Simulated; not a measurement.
# NH4+ (singlet): from Hartree-Fock to the top rungs at scale of all distances = 1.758, 6-31G

Aim: climb from Hartree-Fock through coupled cluster and multireference methods for NH4+ (singlet) at one geometry and basis, and see what each rung misses.

Computed with an electronic-structure code, Gaussian basis. Level: 6-31G, core rule «outside noble gas», up to 1 orbitals frozen.

To be run: UHF; CCSD(T) on RHF; CCSD(T) on UHF; BCCD(T) on RHF; CISD; CCSDT(Q) on RHF; CCSDT(Q) on UHF; CISDTQ; CCSDTQ on RHF; CCSDTQ on UHF; CASSCF and MRCISD+Q, 2 electrons in 2 orbitals; CASSCF and NEVPT2, 2 electrons in 2 orbitals; CASSCF and MRCISD+Q, 8 electrons in 8 orbitals; CASSCF and NEVPT4(SD), 8 electrons in 8 orbitals; CASSCF and NEVPT2, 8 electrons in 8 orbitals; Full CI.

18 further runs of the same task are left out: 17 that didn't finish, 1 set aside as unsound or not needed.

**1. The system**

The geometry derives from a PBE0/def2-TZVP stationary point (not a proven minimum). All distances are scaled together.

5 atoms, charge 1, spin multiplicity 1.

Atoms are counted from 1 here; the program's logs count them from 0.

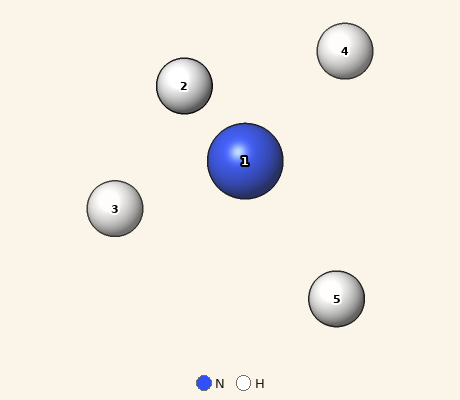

The geometry (nitrogen blue, hydrogen white); atoms are numbered from 1 in the order of the file.

In the tables R marks a restricted determinant and U an unrestricted one; 'valence' is the active space of 8 electrons in 8 orbitals; 'pair' is the active space of 2 electrons in 2 orbitals; energies count from the table's Hartree-Fock row.

**2. UHF**

File in.yaml:

```yaml
crystal:
  periodic: [false, false, false]
  atoms:
    - {symbol: N, position_ang: [0.000000, 0.000000, 0.000000]}
    - {symbol: H, position_ang: [1.037823, 1.041267, 1.037596]}
    - {symbol: H, position_ang: [-1.042355, -1.034137, 1.040181]}
    - {symbol: H, position_ang: [-1.035432, 1.036513, -1.044721]}
    - {symbol: H, position_ang: [1.039964, -1.043643, -1.033056]}
basis:
  gaussian: {orbitals: 6-31G}
total_charge: 1
magnetization: {spin_polarized: true, initial_magnetization: 0}
hamiltonian: {xc: hf}
output: {orbitals: {seedname: orbitals}}
```

On the command line:

```sh
$ dft run in.yaml --threads 1 --pin off --events-out ev --progress --plain --max-ram 2393MiB
```

The program printed:

```text
Functional definition: HF
  name "HF"
  cite "Fock, Z. Phys. 61, 126 (1930) doi:10.1007/BF01340294"
  parent pbe
  exchange = exact_x
  correlation = 0
260 factors; integrals over basis functions are off by at most 2.0e-4 eV
mean field evaluation 1: about -1508.8679 eV, gradient 5.0e1 eV
mean field evaluation 2: about -1508.8675 eV, gradient 5.0e1 eV
mean field evaluation 4: about -1521.5356 eV, gradient 4.7e0 eV
mean field evaluation 8: about -1521.6542 eV, gradient 4.7e-4 eV
mean field evaluation 16: about -1523.3208 eV, gradient 3.1e0 eV
mean field evaluation 32: about -1521.7304 eV, gradient 9.4e0 eV
mean field evaluation 64: about -1517.8911 eV, gradient 2.8e0 eV
mean field evaluation 96: about -1514.6051 eV, gradient 1.0e1 eV
mean field evaluation 128: about -1519.3465 eV, gradient 6.5e0 eV
mean field evaluation 160: about -1518.9091 eV, gradient 1.3e1 eV
mean field -1523.83146557 eV, -55.9997734698 hartree, gradient 2.5e-5 eV, S^2 1.913889; 9 other end points of the search recorded, 0 dependent functions left out
reference -1523.83146557 eV, -55.9997734698 hartree; 5, 5 occupied and 12, 12 virtual orbitals, 260 factors
Total energy: -1523.83146557 eV, -55.9997734698 hartree
```

Wall time 0.24 s (1 thread of AMD EPYC 7R43, shared host).

From the report: ⟨S²⟩ of the determinant 1.914 (pure singlet: 0.00). The determinant is far from a pure spin state, so its energy mixes those of several spin states (harmless only where they are near-degenerate, as at dissociation).

The unrestricted solution breaks the spin symmetry, so the restricted determinant is unstable here.

**3. CCSD(T) on RHF**

Edit in.yaml of step 2 so:

```diff
@@ -11,4 +11,3 @@
 total_charge: 1
-magnetization: {spin_polarized: true, initial_magnetization: 0}
-hamiltonian: {xc: hf}
-output: {orbitals: {seedname: orbitals}}
+magnetization: {spin_polarized: false}
+correlation: {method: ccsd_t, electrons: outside_noble_gas}
```

Same command.

The program printed, shortened:

```text
Functional definition: HF
  name "HF"
  cite "Fock, Z. Phys. 61, 126 (1930) doi:10.1007/BF01340294"
  parent pbe
[...]
260 factors; integrals over basis functions are off by at most 2.0e-4 eV
[...]
mean field -1521.65415495 eV, -55.9197587801 hartree, gradient 1.3e-6 eV, S^2 0.000000; 0 other end points of the search recorded, 0 dependent functions left out; unrestricted orbitals would lower it
[...]
unrestricted determinant -1523.83146557 eV, -55.9997734698 hartree, S^2 1.9139
1 core orbitals not correlated: weight in the atoms' cores, before any rotation towards them, 1.000 or more for the frozen orbitals, at most 0.000 for the correlated occupied ones
reference -1521.65415495 eV, -55.9197587801 hartree; 4, 4 occupied and 12, 12 virtual orbitals, 260 factors
second order -6.19527280 eV of doubles, -0.00000000 eV of singles
cycle   1  -5.72262648 eV  change    4.7e-1 eV  update   1.5e-1
[...]
cycle  11  -6.87349530 eV  change    1.0e-6 eV  update   6.9e-7
perturbative correction -0.37814905 eV, -0.0138967211 hartree
Total energy: -1528.90579929 eV, -56.1862517945 hartree
```

It took 0.39 s on 1 thread of AMD EPYC 7R43, shared host.

From the report: correlation -7.2516 eV; T1 0.034; largest double amplitude 0.18.

**4. CCSD(T) on UHF**

Edit in.yaml of step 3 so:

```diff
@@ -11,3 +11,3 @@
 total_charge: 1
-magnetization: {spin_polarized: false}
+magnetization: {spin_polarized: true, initial_magnetization: 0}
 correlation: {method: ccsd_t, electrons: outside_noble_gas}
```

Same command.

The program printed, shortened:

```text
Functional definition: HF
  name "HF"
  cite "Fock, Z. Phys. 61, 126 (1930) doi:10.1007/BF01340294"
  parent pbe
[...]
260 factors; integrals over basis functions are off by at most 2.0e-4 eV
[...]
mean field -1523.83146557 eV, -55.9997734698 hartree, gradient 2.8e-6 eV, S^2 1.913890; 9 other end points of the search recorded, 0 dependent functions left out
determinant -1523.83146557 eV, -55.9997734698 hartree, with singles and doubles -1528.17972460 eV, -56.1595690418 hartree
determinant -1522.92281549 eV, -55.9663811951 hartree, with singles and doubles -1528.41649315 eV, -56.1682701255 hartree
determinant -1521.10598666 eV, -55.8996139671 hartree, with singles and doubles -1524.79039527 eV, -56.0350134861 hartree
determinant -1520.89059449 eV, -55.8916984508 hartree, with singles and doubles -1524.77785781 eV, -56.0345527431 hartree
[...]
determinant -1520.89059449 eV, -55.8916984508 hartree, with singles and doubles -1524.78679311 eV, -56.0348811093 hartree
determinant -1522.72370197 eV, -55.9590639082 hartree, with singles and doubles -1528.33573876 eV, -56.1653024564 hartree
determinant -1521.65415495 eV, -55.9197587801 hartree, with singles and doubles -1528.52478489 eV, -56.1722497736 hartree
1 core orbitals not correlated: weight in the atoms' cores, before any rotation towards them, 1.000 or more for the frozen orbitals, at most 0.000 for the correlated occupied ones
reference -1523.83146557 eV, -55.9997734698 hartree; 4, 4 occupied and 12, 12 virtual orbitals, 260 factors
second order -2.06141464 eV of doubles, -0.00000000 eV of singles
cycle   1  -4.42201521 eV  change   -2.4e-7 eV  update   1.3e-6
perturbative correction -0.24207463 eV, -0.0088960787 hartree
WARN: the results are in doubt because among natural orbitals full CI differs from the method by -0.379 eV
Total energy: -1528.49555542 eV, -56.1711756101 hartree
In doubt: among natural orbitals full CI differs from the method by -0.379 eV
```

Wall time 0.96 s (1 thread of AMD EPYC 7R43, shared host).

From the report: ⟨S²⟩ of the determinant 1.914 (pure singlet: 0.00); correlation -4.6641 eV; T1 0.151; largest double amplitude 0.19. The determinant is far from a pure spin state, so its energy mixes those of several spin states (harmless only where they are near-degenerate, as at dissociation). The program marks this result as in doubt; its last lines say why.

**5. BCCD(T) on RHF**

Edit in.yaml of step 4 so:

```diff
@@ -11,3 +11,3 @@
 total_charge: 1
-magnetization: {spin_polarized: true, initial_magnetization: 0}
-correlation: {method: ccsd_t, electrons: outside_noble_gas}
+magnetization: {spin_polarized: false}
+correlation: {method: bccd_t, electrons: outside_noble_gas}
```

The command is unchanged.

The program printed, shortened:

```text
Functional definition: HF
  name "HF"
  cite "Fock, Z. Phys. 61, 126 (1930) doi:10.1007/BF01340294"
  parent pbe
[...]
260 factors; integrals over basis functions are off by at most 2.0e-4 eV
[...]
mean field -1521.65415495 eV, -55.9197587801 hartree, gradient 1.3e-6 eV, S^2 0.000000; 0 other end points of the search recorded, 0 dependent functions left out; unrestricted orbitals would lower it
[...]
unrestricted determinant -1523.83146557 eV, -55.9997734698 hartree, S^2 1.9139
1 core orbitals not correlated: weight in the atoms' cores, before any rotation towards them, 1.000 or more for the frozen orbitals, at most 0.000 for the correlated occupied ones
reference -1521.65415495 eV, -55.9197587801 hartree; 4, 4 occupied and 12, 12 virtual orbitals, 260 factors
second order -6.19527280 eV of doubles, -0.00000000 eV of singles
cycle   1  -5.75599388 eV  change    4.4e-1 eV  update   1.5e-1
[...]
cycle  10  -6.83508725 eV  change    8.1e-6 eV  update   9.3e-6
perturbative correction -0.41671729 eV, -0.0153140781 hartree
Total energy: -1528.90595949 eV, -56.1862576817 hartree
```

It took 0.42 s on 1 thread of AMD EPYC 7R43, shared host.

From the report: correlation -7.2518 eV; largest double amplitude 0.18.

**6. CISD**

Edit in.yaml of step 5 so:

```diff
@@ -11,3 +11,2 @@
 total_charge: 1
-magnetization: {spin_polarized: false}
-correlation: {method: bccd_t, electrons: outside_noble_gas}
+correlation: {active_space: {ras: {orbitals: [4, 0, 12], electrons: 8, max_holes: 2, max_particles: 2}, fixed_orbitals: true}}
```

The command is unchanged.

The program printed:

```text
Functional definition: HF
  name "HF"
  cite "Fock, Z. Phys. 61, 126 (1930) doi:10.1007/BF01340294"
  parent pbe
  exchange = exact_x
  correlation = 0
260 factors; integrals over basis functions are off by at most 2.0e-4 eV
mean field evaluation 1: about -1508.8679 eV, gradient 7.0e1 eV
mean field evaluation 2: about -1508.8675 eV, gradient 7.0e1 eV
mean field evaluation 4: about -1521.5356 eV, gradient 6.7e0 eV
mean field evaluation 8: about -1521.6542 eV, gradient 1.9e-4 eV
mean field evaluation 16: about -1510.3675 eV, gradient 7.5e0 eV
mean field -1521.65415495 eV, -55.9197587801 hartree, gradient 1.3e-6 eV, S^2 0.000000; 0 other end points of the search recorded, 0 dependent functions left out
reference -1521.65415495 eV, -55.9197587801 hartree; 5, 5 occupied and 12, 12 virtual orbitals, 260 factors
state -1527.58098504 eV, -56.1375657688 hartree
Total energy: -1527.58098504 eV, -56.1375657688 hartree
```

Run time: 0.21 s. Hardware: 1 thread of AMD EPYC 7R43, shared host.

From the report: 889 determinants.

**7. CCSDT(Q) on RHF**

Edit in.yaml of step 6 so:

```diff
@@ -11,2 +11,3 @@
 total_charge: 1
-correlation: {active_space: {ras: {orbitals: [4, 0, 12], electrons: 8, max_holes: 2, max_particles: 2}, fixed_orbitals: true}}
+magnetization: {spin_polarized: false}
+correlation: {method: ccsdt_q, electrons: outside_noble_gas}
```

The command is unchanged.

The program printed, shortened:

```text
Functional definition: HF
  name "HF"
  cite "Fock, Z. Phys. 61, 126 (1930) doi:10.1007/BF01340294"
  parent pbe
[...]
400 factors; integrals over basis functions are off by at most 5.9e-8 eV
[...]
mean field -1521.65424705 eV, -55.9197621649 hartree, gradient 1.3e-6 eV, S^2 0.000000; 0 other end points of the search recorded, 0 dependent functions left out; unrestricted orbitals would lower it
[...]
unrestricted determinant -1523.83154008 eV, -55.9997762079 hartree, S^2 1.9139
1 core orbitals not correlated: weight in the atoms' cores, before any rotation towards them, 1.000 or more for the frozen orbitals, at most 0.000 for the correlated occupied ones
reference -1521.65424705 eV, -55.9197621649 hartree; 4, 4 occupied and 12, 12 virtual orbitals, 400 factors
second order -6.19532959 eV of doubles, -0.00000000 eV of singles
cycle   1  -5.72263411 eV  change    4.7e-1 eV  update   1.6e-1
[...]
cycle  18  -7.22959128 eV  change    5.0e-7 eV  update   1.0e-7
perturbative correction -0.06297050 eV, -0.0023141233 hartree
Total energy: -1528.94680883 eV, -56.1877588672 hartree
```

Wall time 0.81 s (1 thread of AMD EPYC 7R43, shared host).

From the report: correlation -7.2926 eV; T1 0.036; largest double amplitude 0.19.

**8. CCSDT(Q) on UHF**

Edit in.yaml of step 7 so:

```diff
@@ -11,3 +11,3 @@
 total_charge: 1
-magnetization: {spin_polarized: false}
+magnetization: {spin_polarized: true, initial_magnetization: 0}
 correlation: {method: ccsdt_q, electrons: outside_noble_gas}
```

Same command.

The program printed, shortened:

```text
Functional definition: HF
  name "HF"
  cite "Fock, Z. Phys. 61, 126 (1930) doi:10.1007/BF01340294"
  parent pbe
[...]
400 factors; integrals over basis functions are off by at most 5.9e-8 eV
[...]
mean field -1523.83154008 eV, -55.9997762079 hartree, gradient 2.8e-6 eV, S^2 1.913886; 9 other end points of the search recorded, 0 dependent functions left out
determinant -1523.83154008 eV, -55.9997762079 hartree, with singles and doubles -1528.17980790 eV, -56.1595721029 hartree
determinant -1522.92294942 eV, -55.9663861168 hartree, with singles and doubles -1528.41655498 eV, -56.1682723976 hartree
determinant -1521.10606897 eV, -55.8996169919 hartree, with singles and doubles -1524.79051044 eV, -56.0350177184 hartree
determinant -1520.89067347 eV, -55.8917013534 hartree, with singles and doubles -1524.77761530 eV, -56.0345438310 hartree
[...]
determinant -1520.89067347 eV, -55.8917013534 hartree, with singles and doubles -1524.78690498 eV, -56.0348852203 hartree
determinant -1522.72380950 eV, -55.9590678598 hartree, with singles and doubles -1528.33580508 eV, -56.1653048935 hartree
determinant -1521.65424705 eV, -55.9197621649 hartree, with singles and doubles -1528.52484872 eV, -56.1722521192 hartree
1 core orbitals not correlated: weight in the atoms' cores, before any rotation towards them, 1.000 or more for the frozen orbitals, at most 0.000 for the correlated occupied ones
reference -1523.83154008 eV, -55.9997762079 hartree; 4, 4 occupied and 12, 12 virtual orbitals, 400 factors
second order -2.06142000 eV of doubles, -0.00000000 eV of singles
cycle   1  -2.38091145 eV  change   -3.2e-1 eV  update   1.1e-1
[...]
cycle  24  -4.94316663 eV  change    1.7e-7 eV  update   1.0e-7
perturbative correction -0.08986629 eV, -0.0033025253 hartree
WARN: the results are in doubt because among natural orbitals full CI differs from the method by -0.091 eV
Total energy: -1528.86457300 eV, -56.1847367563 hartree
In doubt: among natural orbitals full CI differs from the method by -0.091 eV
```

It took 4 s on 1 thread of AMD EPYC 7R43, shared host.

From the report: ⟨S²⟩ of the determinant 1.914 (pure singlet: 0.00); correlation -5.0330 eV; T1 0.175; largest double amplitude 0.21. The determinant is far from a pure spin state, so its energy mixes those of several spin states (harmless only where they are near-degenerate, as at dissociation). The program marks this result as in doubt; its last lines say why.

**9. CISDTQ**

Edit in.yaml of step 8 so:

```diff
@@ -11,3 +11,2 @@
 total_charge: 1
-magnetization: {spin_polarized: true, initial_magnetization: 0}
-correlation: {method: ccsdt_q, electrons: outside_noble_gas}
+correlation: {active_space: {ras: {orbitals: [4, 0, 12], electrons: 8, max_holes: 4, max_particles: 4}, fixed_orbitals: true}}
```

The command is unchanged.

The program printed:

```text
Functional definition: HF
  name "HF"
  cite "Fock, Z. Phys. 61, 126 (1930) doi:10.1007/BF01340294"
  parent pbe
  exchange = exact_x
  correlation = 0
260 factors; integrals over basis functions are off by at most 2.0e-4 eV
mean field evaluation 1: about -1508.8679 eV, gradient 7.0e1 eV
mean field evaluation 2: about -1508.8675 eV, gradient 7.0e1 eV
mean field evaluation 4: about -1521.5356 eV, gradient 6.7e0 eV
mean field evaluation 8: about -1521.6542 eV, gradient 1.9e-4 eV
mean field evaluation 16: about -1510.3675 eV, gradient 7.5e0 eV
mean field -1521.65415495 eV, -55.9197587801 hartree, gradient 1.3e-6 eV, S^2 0.000000; 0 other end points of the search recorded, 0 dependent functions left out
reference -1521.65415495 eV, -55.9197587801 hartree; 5, 5 occupied and 12, 12 virtual orbitals, 260 factors
state -1528.77486016 eV, -56.1814398701 hartree
Total energy: -1528.77486016 eV, -56.1814398701 hartree
```

Wall time 0.9 s (1 thread of AMD EPYC 7R43, shared host).

From the report: 71,423 determinants.

**10. CCSDTQ on RHF**

Edit in.yaml of step 9 so:

```diff
@@ -11,2 +11,3 @@
 total_charge: 1
-correlation: {active_space: {ras: {orbitals: [4, 0, 12], electrons: 8, max_holes: 4, max_particles: 4}, fixed_orbitals: true}}
+magnetization: {spin_polarized: false}
+correlation: {method: ccsdtq, electrons: outside_noble_gas}
```

The command is unchanged.

The program printed, shortened:

```text
Functional definition: HF
  name "HF"
  cite "Fock, Z. Phys. 61, 126 (1930) doi:10.1007/BF01340294"
  parent pbe
[...]
400 factors; integrals over basis functions are off by at most 5.9e-8 eV
[...]
mean field -1521.65424705 eV, -55.9197621649 hartree, gradient 1.3e-6 eV, S^2 0.000000; 0 other end points of the search recorded, 0 dependent functions left out; unrestricted orbitals would lower it
[...]
unrestricted determinant -1523.83154008 eV, -55.9997762079 hartree, S^2 1.9139
1 core orbitals not correlated: weight in the atoms' cores, before any rotation towards them, 1.000 or more for the frozen orbitals, at most 0.000 for the correlated occupied ones
reference -1521.65424705 eV, -55.9197621649 hartree; 4, 4 occupied and 12, 12 virtual orbitals, 400 factors
second order -6.19532959 eV of doubles, -0.00000000 eV of singles
cycle   1  -5.72263394 eV  change    4.7e-1 eV  update   1.6e-1
[...]
cycle  18  -7.25335351 eV  change    3.3e-7 eV  update   3.5e-7
Total energy: -1528.90760057 eV, -56.1863179900 hartree
```

Run time: 4.1 s. Hardware: 1 thread of AMD EPYC 7R43, shared host.

From the report: correlation -7.2534 eV; T1 0.036; largest double amplitude 0.18.

**11. CCSDTQ on UHF**

Edit in.yaml of step 10 so:

```diff
@@ -11,3 +11,3 @@
 total_charge: 1
-magnetization: {spin_polarized: false}
+magnetization: {spin_polarized: true, initial_magnetization: 0}
 correlation: {method: ccsdtq, electrons: outside_noble_gas}
```

The command is unchanged.

The program printed, shortened:

```text
Functional definition: HF
  name "HF"
  cite "Fock, Z. Phys. 61, 126 (1930) doi:10.1007/BF01340294"
  parent pbe
[...]
400 factors; integrals over basis functions are off by at most 5.9e-8 eV
[...]
mean field -1523.83154008 eV, -55.9997762079 hartree, gradient 2.8e-6 eV, S^2 1.913886; 9 other end points of the search recorded, 0 dependent functions left out
determinant -1523.83154008 eV, -55.9997762079 hartree, with singles and doubles -1528.17980790 eV, -56.1595721029 hartree
determinant -1522.92294942 eV, -55.9663861168 hartree, with singles and doubles -1528.41655498 eV, -56.1682723976 hartree
determinant -1521.10606897 eV, -55.8996169919 hartree, with singles and doubles -1524.79051044 eV, -56.0350177184 hartree
determinant -1520.89067347 eV, -55.8917013534 hartree, with singles and doubles -1524.77761530 eV, -56.0345438310 hartree
[...]
determinant -1521.10606897 eV, -55.8996169919 hartree, with singles and doubles -1525.02589133 eV, -56.0436678068 hartree
determinant -1520.89067347 eV, -55.8917013534 hartree, with singles and doubles -1524.78690498 eV, -56.0348852203 hartree
determinant -1522.72380950 eV, -55.9590678598 hartree, with singles and doubles -1528.33580508 eV, -56.1653048935 hartree
determinant -1521.65424705 eV, -55.9197621649 hartree, with singles and doubles -1528.52484872 eV, -56.1722521192 hartree
1 core orbitals not correlated: weight in the atoms' cores, before any rotation towards them, 1.000 or more for the frozen orbitals, at most 0.000 for the correlated occupied ones
reference -1523.83154008 eV, -55.9997762079 hartree; 4, 4 occupied and 12, 12 virtual orbitals, 400 factors
second order -2.06142000 eV of doubles, -0.00000000 eV of singles
cycle   1  -2.38091145 eV  change   -3.2e-1 eV  update   1.1e-1
[...]
cycle  25  -5.06630202 eV  change    3.7e-7 eV  update   4.6e-7
Total energy: -1528.89784210 eV, -56.1859593731 hartree
```

Run time: 29 s. Hardware: 1 thread of AMD EPYC 7R43, shared host; peak memory 0.25 GiB.

From the report: ⟨S²⟩ of the determinant 1.914 (pure singlet: 0.00); correlation -5.0663 eV; T1 0.182; largest double amplitude 0.22. The determinant is far from a pure spin state, so its energy mixes those of several spin states (harmless only where they are near-degenerate, as at dissociation).

(Continued in part 2 of 2.)
